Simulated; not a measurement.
**Single-point calculation, with input and output: Nb2O2 (charge −1)**

Nb2O2, charge −1, multiplicity 2, computed with UKS PBE-QIDH (frozen core)/def2-TZVPD.

The geometry comes from this level: r2SCAN-D4/def2-TZVPD.

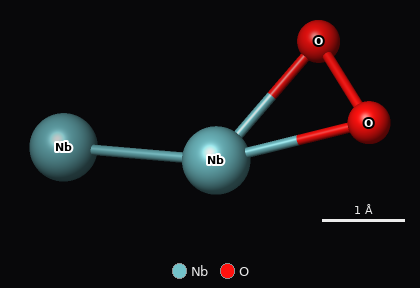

The input geometry (ball-and-stick view, seen at a tilt). Sticks mark near contacts. Bond lengths as drawn: Nb–Nb 2.16 Å, Nb–O 1.95 to 2.06 Å and O–O 1.46 Å.

### The input
```yaml
crystal:
  periodic: [false, false, false]
  atoms:
    - {symbol: Nb, position_ang: [2.030513, 0.392705, 1.231214]}
    - {symbol: Nb, position_ang: [0.400327, 0.447354, -0.178046]}
    - {symbol: O, position_ang: [-1.054222, -0.821536, 0.063666]}
    - {symbol: O, position_ang: [-1.376607, -0.018523, -1.116835]}
basis:
  gaussian: {orbitals: def2-TZVPD, initial_orbitals: start.molden}
total_charge: -1
magnetization: {spin_polarized: true, initial_magnetization: 1}
hamiltonian: {xc: {name: PBE-QIDH}}
scf: {omitted_lower_state_checks: [starts]}
```

Run on 4 threads of Arm Neoverse V2, 23 GiB of memory available, shared host.

Launch command:
```bash
dft run in.yaml --threads 4 --pin off --events-out ev --progress --plain --max-ram 3916MiB
```

### Output
```
Functional definition: PBE-QIDH
  name "PBE-QIDH"
  cite "Brémond, Sancho-García, Pérez-Jiménez & Adamo, J. Chem. Phys. 141, 031101 (2014) doi:10.1063/1.4890314"
  cite "Perdew, Burke & Ernzerhof, Phys. Rev. Lett. 77, 3865 (1996) doi:10.1103/PhysRevLett.77.3865"
  parameter a = 3^(-1/3)
  parameter c = 1/3
  exchange = (1 - a)*pbe_x + a*exact_x
  correlation = (1 - c)*pbe_c + c*(mp2_os + mp2_ss)
these checks for a lower state are left out or cut short: starts
1211 factors; integrals over basis functions are off by at most 1.0e-3 eV
mean field evaluation 1: about -7168.0231 eV, gradient 1.0e1 eV
mean field evaluation 2: about -7168.8015 eV, gradient 1.4e0 eV
mean field evaluation 4: about -7169.2246 eV, gradient 1.4e0 eV
mean field evaluation 8: about -7169.2374 eV, gradient 1.4e-3 eV
mean field -7169.23737315 eV, -263.4646139798 hartree, gradient 2.7e-6 eV, S^2 2.533129; 0 other end points of the search recorded, 0 dependent functions left out
2 core orbitals not correlated: weight in the atoms' cores, before any rotation towards them, 1.000 or more for the frozen orbitals, at most 0.000 for the correlated occupied ones
reference -7169.23738673 eV, -263.4646144788 hartree; 20, 19 occupied and 138, 139 virtual orbitals, 1211 factors
second order -37.85791867 eV of doubles, -0.00000000 eV of singles
Total energy: -7181.85669296 eV, -263.9283654289 hartree
Checks for a lower state left out: starts
```

### Key numbers

| quantity | value |
| --- | --- |
| outcome | converged |
| total energy | −7181.8567 eV |
| mean-field energy | −7169.2374 eV |
| ⟨S²⟩ | 2.533 |
| SCF solution under orbital rotations | stable |
| wall time | 11 s (CPU time 41 s) |
| peak memory | 0.48 GiB |

### Notes

⟨S²⟩ is 2.53 against 0.75 for a pure state: the solution is spin-contaminated.
